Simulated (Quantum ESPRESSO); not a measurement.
## Run report: CeO2, single-point calculation (part 1 of 2)

CeO2 (Fm-3m, 3 atoms in the cell), computed with Kohn-Sham DFT of a periodic cell, PBEsol, SSSP 1.3 efficiency PBE, spin-polarised (Quantum ESPRESSO 7.5).

The structure derives from an entry of the Crystallography Open Database.

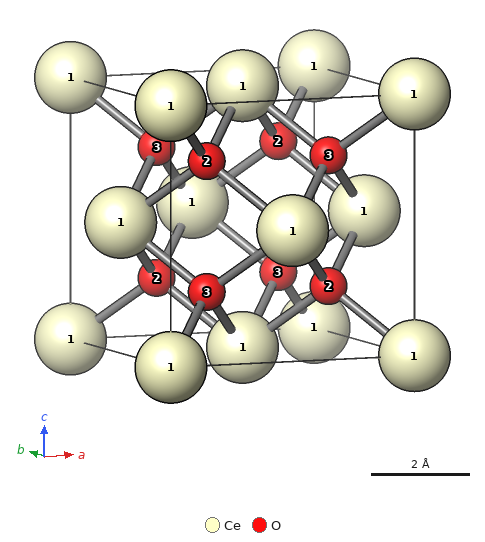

*The input geometry (ball-and-stick view of the cell 4 times as large as that of the calculation, set on its symmetry axes, seen slightly off an axis; atoms are numbered from 1 in the order of the input).*

Near neighbours in the crystal (not all of them lie inside the picture): Ce has 8 O at 2.34 Å; O has 4 Ce at 2.34 Å.

The input
```
&CONTROL
  calculation = 'scf'
  prefix = 'pwscf'
  outdir = './tmp'
  pseudo_dir = './pseudo'
  tprnfor = .true.
  tstress = .true.
  disk_io = 'nowf'
/
&SYSTEM
  ibrav = 0
  nat = 3
  ntyp = 2
  ecutwfc = 55
  ecutrho = 440
  nbnd = 22
  input_dft = 'pbesol'
  occupations = 'smearing'
  smearing = 'fd'
  degauss = 0.00367493
  nspin = 2
  starting_magnetization(1) = 0.0833
  starting_magnetization(2) = 0
/
&ELECTRONS
  conv_thr = 6d-10
  electron_maxstep = 120
  mixing_beta = 0.3
/
ATOMIC_SPECIES
Ce   140.1160 Ce.paw.z_12.atompaw.wentzcovitch.v1.2.upf
O     15.9990 O.pbe-n-kjpaw_psl.0.1.UPF
CELL_PARAMETERS angstrom
   0.0000000000    2.7036500000    2.7036500000
   2.7036500000    0.0000000000    2.7036500000
   2.7036500000    2.7036500000    0.0000000000
ATOMIC_POSITIONS crystal
Ce     0.0000000000    0.0000000000    0.0000000000
O      0.7500000000    0.7500000000    0.7500000000
O      0.2500000000    0.2500000000    0.2500000000
K_POINTS automatic
9 9 9 0 0 0
```

Run on 1 thread of Intel Xeon (Sapphire Rapids), 16 GiB of memory available, shared host.

Launched with:
```bash
OMP_NUM_THREADS=1 pw.x -in pw.in > pw.out
```

The program's output
```
This program is part of the open-source Quantum ESPRESSO suite
     for quantum simulation of materials; please cite
         "P. Giannozzi et al., J. Phys.:Condens. Matter 21 395502 (2009);
         "P. Giannozzi et al., J. Phys.:Condens. Matter 29 465901 (2017);
         "P. Giannozzi et al., J. Chem. Phys. 152 154105 (2020);
          URL
     in publications or presentations arising from this work. More details at

     file Ce.paw.z_12.atompaw.wentzcovitch.v1.2.upf: wavefunction(s)  6S 0P 5D 0D 4F 0F renormalized
     file O.pbe-n-kjpaw_psl.0.1.UPF: wavefunction(s)  2P renormalized

     IMPORTANT: XC functional enforced from input :
     Exchange-correlation= PBESOL
                           (   1   4  10   8   0   0   0)
     Any further DFT definition will be discarded
     Please, verify this is what you really want

     Message from routine setup:
     using ibrav=0 with symmetry is DISCOURAGED, use correct ibrav instead

     G-vector sticks info
     --------------------
     sticks:   dense  smooth     PW     G-vecs:    dense   smooth      PW
     Sum        1585     793    241                41559    14649    2445

     Using Slab Decomposition

     bravais-lattice index     =            0
     lattice parameter (alat)  =       7.2254  a.u.
     unit-cell volume          =     266.7338 (a.u.)^3
     number of atoms/cell      =            3
     number of atomic types    =            2
     number of electrons       =        24.00
     number of Kohn-Sham states=           22
     kinetic-energy cutoff     =      55.0000  Ry
     charge density cutoff     =     440.0000  Ry
     scf convergence threshold =      6.0E-10
     mixing beta               =       0.3000
     number of iterations used =            8  plain     mixing
     Exchange-correlation= PBESOL
                           (   1   4  10   8   0   0   0)

     celldm(1)=   7.225441  celldm(2)=   0.000000  celldm(3)=   0.000000
     celldm(4)=   0.000000  celldm(5)=   0.000000  celldm(6)=   0.000000

     crystal axes: (cart. coord. in units of alat)
               a(1) = (   0.000000   0.707107   0.707107 )
               a(2) = (   0.707107   0.000000   0.707107 )
               a(3) = (   0.707107   0.707107   0.000000 )

     reciprocal axes: (cart. coord. in units 2 pi/alat)
               b(1) = ( -0.707107  0.707107  0.707107 )
               b(2) = (  0.707107 -0.707107  0.707107 )
               b(3) = (  0.707107  0.707107 -0.707107 )

     PseudoPot. # 1 for Ce read from file:
     Ce.paw.z_12.atompaw.wentzcovitch.v1.2.upf
     Pseudo is Projector augmented-wave + core cor, Zval = 12.0
     Generated using ATOMPAW code
     Shape of augmentation charge: BESSEL
     Using radial grid of 1102 points,  8 beta functions with:
                l(1) =   0
                l(2) =   0
                l(3) =   1
                l(4) =   1
                l(5) =   2
                l(6) =   2
                l(7) =   3
                l(8) =   3
     Q(r) pseudized with 0 coefficients

     PseudoPot. # 2 for O  read from file:
     O.pbe-n-kjpaw_psl.0.1.UPF
     Pseudo is Projector augmented-wave + core cor, Zval =  6.0
     Generated using "atomic" code by A. Dal Corso  v.5.0.99 svn rev. 10869
     Shape of augmentation charge: BESSEL
     Using radial grid of 1095 points,  4 beta functions with:
                l(1) =   0
                l(2) =   0
                l(3) =   1
                l(4) =   1
     Q(r) pseudized with 0 coefficients

     atomic species   valence    mass     pseudopotential
     Ce               12.00   140.11600     Ce( 1.00)
     O                 6.00    15.99900     O ( 1.00)

     Starting magnetic structure
     atomic species   magnetization
     Ce              0.083
     O               0.000

     48 Sym. Ops., with inversion, found

   Cartesian axes

     site n.     atom                  positions (alat units)
         1        Ce     tau(   1) = (   0.0000000   0.0000000   0.0000000  )
         2        O      tau(   2) = (   1.0606602   1.0606602   1.0606602  )
         3        O      tau(   3) = (   0.3535534   0.3535534   0.3535534  )

     number of k points=    35  Fermi-Dirac smearing, width (Ry)=  0.0037
                       cart. coord. in units 2pi/alat
        k(    1) = (   0.0000000   0.0000000   0.0000000), wk =   0.0013717
        k(    2) = (   0.0785674   0.0785674  -0.0785674), wk =   0.0109739
        k(    3) = (   0.1571348   0.1571348  -0.1571348), wk =   0.0109739
        k(    4) = (   0.2357023   0.2357023  -0.2357023), wk =   0.0109739
        k(    5) = (   0.3142697   0.3142697  -0.3142697), wk =   0.0109739
        k(    6) = (   0.1571348   0.0000000  -0.0000000), wk =   0.0082305
        k(    7) = (   0.2357023   0.0785674  -0.0785674), wk =   0.0329218
        k(    8) = (   0.3142697   0.1571348  -0.1571348), wk =   0.0329218
        k(    9) = (   0.3928371   0.2357023  -0.2357023), wk =   0.0329218
        k(   10) = (  -0.2357023  -0.3928371   0.3928371), wk =   0.0329218
        k(   11) = (  -0.1571348  -0.3142697   0.3142697), wk =   0.0329218
        k(   12) = (  -0.0785674  -0.2357023   0.2357023), wk =   0.0329218
        k(   13) = (  -0.0000000  -0.1571348   0.1571348), wk =   0.0164609
        k(   14) = (   0.3142697   0.0000000  -0.0000000), wk =   0.0082305
        k(   15) = (   0.3928371   0.0785674  -0.0785674), wk =   0.0329218
        k(   16) = (   0.4714045   0.1571348  -0.1571348), wk =   0.0329218
        k(   17) = (  -0.1571348  -0.4714045   0.4714045), wk =   0.0329218
        k(   18) = (  -0.0785674  -0.3928371   0.3928371), wk =   0.0329218
        k(   19) = (  -0.0000000  -0.3142697   0.3142697), wk =   0.0164609
        k(   20) = (   0.4714045   0.0000000  -0.0000000), wk =   0.0082305
        k(   21) = (   0.5499719   0.0785674  -0.0785674), wk =   0.0329218
        k(   22) = (  -0.0785674  -0.5499719   0.5499719), wk =   0.0329218
        k(   23) = (  -0.0000000  -0.4714045   0.4714045), wk =   0.0164609
        k(   24) = (   0.6285394   0.0000000  -0.0000000), wk =   0.0082305
        k(   25) = (  -0.0000000  -0.6285394   0.6285394), wk =   0.0164609
        k(   26) = (   0.3142697   0.1571348  -0.0000000), wk =   0.0329218
        k(   27) = (   0.3928371   0.2357023  -0.0785674), wk =   0.0658436
        k(   28) = (  -0.2357023  -0.3928371   0.5499719), wk =   0.0658436
        k(   29) = (   0.4714045   0.1571348  -0.0000000), wk =   0.0329218
        k(   30) = (  -0.1571348  -0.4714045   0.6285394), wk =   0.0658436
        k(   31) = (  -0.0785674  -0.3928371   0.5499719), wk =   0.0658436
        k(   32) = (   0.0000000  -0.3142697   0.4714045), wk =   0.0329218
        k(   33) = (  -0.0785674  -0.5499719   0.7071068), wk =   0.0329218
        k(   34) = (  -0.0000000  -0.4714045   0.6285394), wk =   0.0329218
        k(   35) = (  -0.0785674  -0.3928371   0.7071068), wk =   0.0329218

     Dense  grid:    41559 G-vectors     FFT dimensions: (  50,  50,  50)

     Smooth grid:    14649 G-vectors     FFT dimensions: (  36,  36,  36)

     Generating pointlists ...
     new r_m :   0.2526 (alat units)  1.8252 (a.u.) for type    1
     new r_m :   0.2526 (alat units)  1.8252 (a.u.) for type    2

     Initial potential from superposition of free atoms

     starting charge      23.9930, renormalised to      24.0000
     Starting wfcs are   40 randomized atomic wfcs

     Self-consistent Calculation

     iteration #  1     ecut=    55.00 Ry     beta= 0.30
     Davidson diagonalization with overlap
     ethr =  1.00E-02,  avg # of iterations =  2.1

     total energy              =    -557.88901682 Ry
     estimated scf accuracy    <       1.44528325 Ry

     total magnetization       =     0.00 Bohr mag/cell
     absolute magnetization    =     0.08 Bohr mag/cell

     iteration #  2     ecut=    55.00 Ry     beta= 0.30
     Davidson diagonalization with overlap
     ethr =  6.02E-03,  avg # of iterations =  2.0

     total energy              =    -557.82599111 Ry
     estimated scf accuracy    <       1.89607763 Ry

     total magnetization       =     0.06 Bohr mag/cell
     absolute magnetization    =     0.52 Bohr mag/cell

     iteration #  3     ecut=    55.00 Ry     beta= 0.30
     Davidson diagonalization with overlap
     ethr =  6.02E-03,  avg # of iterations =  1.0

     total energy              =    -558.24059473 Ry
     estimated scf accuracy    <       0.31230655 Ry

     total magnetization       =     0.00 Bohr mag/cell
     absolute magnetization    =     0.10 Bohr mag/cell

     iteration #  4     ecut=    55.00 Ry     beta= 0.30
     Davidson diagonalization with overlap
     ethr =  1.30E-03,  avg # of iterations =  1.0

     total energy              =    -558.20080199 Ry
     estimated scf accuracy    <       0.11057952 Ry

     total magnetization       =     0.00 Bohr mag/cell
     absolute magnetization    =     0.10 Bohr mag/cell

     iteration #  5     ecut=    55.00 Ry     beta= 0.30
     Davidson diagonalization with overlap
     ethr =  4.61E-04,  avg # of iterations =  2.0

     total energy              =    -558.21753779 Ry
     estimated scf accuracy    <       0.23854806 Ry

     total magnetization       =     0.00 Bohr mag/cell
     absolute magnetization    =     0.09 Bohr mag/cell

     iteration #  6     ecut=    55.00 Ry     beta= 0.30
     Davidson diagonalization with overlap
     ethr =  4.61E-04,  avg # of iterations =  1.0

     total energy              =    -558.23566174 Ry
     estimated scf accuracy    <       0.00298222 Ry

     total magnetization       =    -0.00 Bohr mag/cell
     absolute magnetization    =     0.04 Bohr mag/cell

     iteration #  7     ecut=    55.00 Ry     beta= 0.30
     Davidson diagonalization with overlap
     ethr =  1.24E-05,  avg # of iterations =  2.8

     total energy              =    -558.23613110 Ry
     estimated scf accuracy    <       0.00538825 Ry

     total magnetization       =    -0.00 Bohr mag/cell
     absolute magnetization    =     0.03 Bohr mag/cell

     iteration #  8     ecut=    55.00 Ry     beta= 0.30
     Davidson diagonalization with overlap
     ethr =  1.24E-05,  avg # of iterations =  1.0

     total energy              =    -558.23501114 Ry
     estimated scf accuracy    <       0.00742192 Ry

     total magnetization       =    -0.00 Bohr mag/cell
     absolute magnetization    =     0.03 Bohr mag/cell

     iteration #  9     ecut=    55.00 Ry     beta= 0.30
     Davidson diagonalization with overlap
     ethr =  1.24E-05,  avg # of iterations =  1.5

     total energy              =    -558.23537774 Ry
     estimated scf accuracy    <       0.00047699 Ry

     total magnetization       =    -0.00 Bohr mag/cell
     absolute magnetization    =     0.00 Bohr mag/cell

     iteration # 10     ecut=    55.00 Ry     beta= 0.30
     Davidson diagonalization with overlap
     ethr =  1.99E-06,  avg # of iterations =  1.7

     total energy              =    -558.23537456 Ry
     estimated scf accuracy    <       0.00011382 Ry

     total magnetization       =    -0.00 Bohr mag/cell
     absolute magnetization    =     0.00 Bohr mag/cell

     iteration # 11     ecut=    55.00 Ry     beta= 0.30
     Davidson diagonalization with overlap
     ethr =  4.74E-07,  avg # of iterations =  1.6

     total energy              =    -558.23538029 Ry
     estimated scf accuracy    <       0.00001165 Ry

     total magnetization       =    -0.00 Bohr mag/cell
     absolute magnetization    =     0.00 Bohr mag/cell

     iteration # 12     ecut=    55.00 Ry     beta= 0.30
     Davidson diagonalization with overlap
     ethr =  4.85E-08,  avg # of iterations =  2.1

     total energy              =    -558.23538219 Ry
     estimated scf accuracy    <       0.00000027 Ry

     total magnetization       =    -0.00 Bohr mag/cell
     absolute magnetization    =     0.00 Bohr mag/cell

     iteration # 13     ecut=    55.00 Ry     beta= 0.30
     Davidson diagonalization with overlap
     ethr =  1.14E-09,  avg # of iterations =  5.3

     total energy              =    -558.23538367 Ry
     estimated scf accuracy    <       0.00000383 Ry

     total magnetization       =    -0.00 Bohr mag/cell
     absolute magnetization    =     0.00 Bohr mag/cell

     iteration # 14     ecut=    55.00 Ry     beta= 0.30
     Davidson diagonalization with overlap
     ethr =  1.14E-09,  avg # of iterations =  2.0

     total energy              =    -558.23538177 Ry
     estimated scf accuracy    <       0.00000836 Ry

     total magnetization       =    -0.00 Bohr mag/cell
     absolute magnetization    =     0.00 Bohr mag/cell

     iteration # 15     ecut=    55.00 Ry     beta= 0.30
     Davidson diagonalization with overlap
     ethr =  1.14E-09,  avg # of iterations =  2.4

     total energy              =    -558.23538262 Ry
     estimated scf accuracy    <       0.00000008 Ry

     total magnetization       =    -0.00 Bohr mag/cell
     absolute magnetization    =     0.00 Bohr mag/cell

     iteration # 16     ecut=    55.00 Ry     beta= 0.30
     Davidson diagonalization with overlap
     ethr =  3.27E-10,  avg # of iterations =  2.7

     total energy              =    -558.23538264 Ry
     estimated scf accuracy    <          7.2E-09 Ry

     total magnetization       =    -0.00 Bohr mag/cell
     absolute magnetization    =     0.00 Bohr mag/cell

     iteration # 17     ecut=    55.00 Ry     beta= 0.30
     Davidson diagonalization with overlap
     ethr =  2.98E-11,  avg # of iterations =  3.5

     total energy              =    -558.23538264 Ry
     estimated scf accuracy    <          9.6E-09 Ry

     total magnetization       =    -0.00 Bohr mag/cell
     absolute magnetization    =     0.00 Bohr mag/cell

     iteration # 18     ecut=    55.00 Ry     beta= 0.30
     Davidson diagonalization with overlap
     ethr =  2.98E-11,  avg # of iterations =  1.1

     total energy              =    -558.23538264 Ry
     estimated scf accuracy    <          9.8E-09 Ry

     total magnetization       =     0.00 Bohr mag/cell
     absolute magnetization    =     0.00 Bohr mag/cell

     iteration # 19     ecut=    55.00 Ry     beta= 0.30
     Davidson diagonalization with overlap
     ethr =  2.98E-11,  avg # of iterations =  1.5

     total energy              =    -558.23538264 Ry
     estimated scf accuracy    <          6.2E-10 Ry

     total magnetization       =    -0.00 Bohr mag/cell
     absolute magnetization    =     0.00 Bohr mag/cell

     iteration # 20     ecut=    55.00 Ry     beta= 0.30
     Davidson diagonalization with overlap
     ethr =  2.60E-12,  avg # of iterations =  2.1

     Magnetic moment per site  (integrated on atomic sphere of radius R)
     atom   1 (R=0.253)  charge=  7.1040  magn=  0.0000
     atom   2 (R=0.253)  charge=  6.1853  magn= -0.0000
     atom   3 (R=0.253)  charge=  6.1853  magn= -0.0000

     End of self-consistent calculation

 ------ SPIN UP ------------

          k = 0.0000 0.0000 0.0000 (  1837 PWs)   bands (ev):

   -21.5496  -5.3994  -4.4117  -3.6845  -3.6845  -3.6845   6.9203   6.9203
     6.9203  10.2428  10.2428  10.2428  13.1519  13.1519  13.1519  13.4236
    13.8322  13.8322  13.8322  16.8740  16.8740  17.6605

          k = 0.0786 0.0786-0.0786 (  1847 PWs)   bands (ev):

   -21.5250  -5.8526  -4.5146  -3.7154  -3.7154  -3.2145   7.0381   7.0381
     7.2444  10.1233  10.1945  10.1945  13.1396  13.1396  13.1531  13.4392
    13.7186  13.7539  13.7539  17.0603  17.0603  18.0438

          k = 0.1571 0.1571-0.1571 (  1850 PWs)   bands (ev):

   -21.4619  -6.5904  -4.7872  -3.7918  -3.7918  -2.3898   7.3269   7.3269
     8.0459   9.8869  10.0954  10.0954  13.0992  13.0992  13.1559  13.4123
    13.5369  13.6464  13.6464  17.4117  17.4117  18.7611

          k = 0.2357 0.2357-0.2357 (  1853 PWs)   bands (ev):

   -21.3883  -7.2004  -5.0665  -3.8755  -3.8755  -1.6630   7.6245   7.6245
     8.9112   9.7331  10.0417  10.0417  13.0482  13.0482  13.1053  13.1591
    13.6289  13.6303  13.6303  17.6207  17.6207  19.1503

          k = 0.3143 0.3143-0.3143 (  1841 PWs)   bands (ev):

   -21.3392  -7.5394  -5.2324  -3.9285  -3.9285  -1.2399   7.7883   7.7883
     9.4586   9.6726  10.0559  10.0559  12.8622  13.0195  13.0195  13.1613
    13.6658  13.6658  13.7388  17.6388  17.6388  19.5901

          k = 0.1571 0.0000-0.0000 (  1848 PWs)   bands (ev):

   -21.5168  -5.9685  -4.5164  -3.7640  -3.7640  -3.0492   7.1270   7.1270
     7.2691   9.7515  10.3416  10.3416  13.1082  13.1601  13.1601  13.4460
    13.6163  13.7707  13.7707  17.0834  17.1273  18.1779

          k = 0.2357 0.0786-0.0786 (  1843 PWs)   bands (ev):

   -21.4665  -6.5177  -4.8370  -3.8529  -3.6603  -2.4692   7.3752   7.4036
     7.8972   9.3219  10.3583  10.3748  13.0614  13.1479  13.1644  13.4640
    13.4939  13.6228  13.6827  17.3475  17.3864  18.8411

          k = 0.3143 0.1571-0.1571 (  1842 PWs)   bands (ev):

   -21.3962  -7.0649  -5.3047  -3.9384  -3.4962  -1.8637   7.6982   7.7205
     8.7329   9.1006  10.3137  10.3179  13.0155  13.0847  13.1635  13.2573
    13.4830  13.6114  13.6329  17.4704  17.6632  19.4081

          k = 0.3928 0.2357-0.2357 (  1844 PWs)   bands (ev):

   -21.3386  -7.4260  -5.6421  -3.9823  -3.4232  -1.4261   7.9137   7.9359
     9.0366   9.4694  10.1821  10.3334  12.9258  13.0005  13.0788  13.1623
    13.5227  13.6275  13.7363  17.4477  17.7610  19.6909

          k =-0.2357-0.3928 0.3928 (  1837 PWs)   bands (ev):

   -21.3221  -7.5124  -5.7633  -3.9665  -3.3977  -1.3211   7.9652   7.9915
     9.1549   9.6232   9.9779  10.4428  12.8448  13.0191  13.0365  13.1628
    13.5784  13.5926  13.7833  17.3814  17.8048  19.8529

          k =-0.1571-0.3143 0.3143 (  1845 PWs)   bands (ev):

   -21.3550  -7.3050  -5.6455  -3.8978  -3.3914  -1.5982   7.8573   7.8662
     9.1598   9.3606   9.7936  10.5479  12.9614  13.0592  13.0852  13.1655
    13.5308  13.5892  13.6987  17.3510  17.8204  19.6015
```

The PBEsol single point behind this (3 atoms in its input) needed 2.3 min (wall time) on one thread of Intel Xeon Platinum 8488C (Sapphire Rapids). The machine was shared with other jobs, which can slow a run.
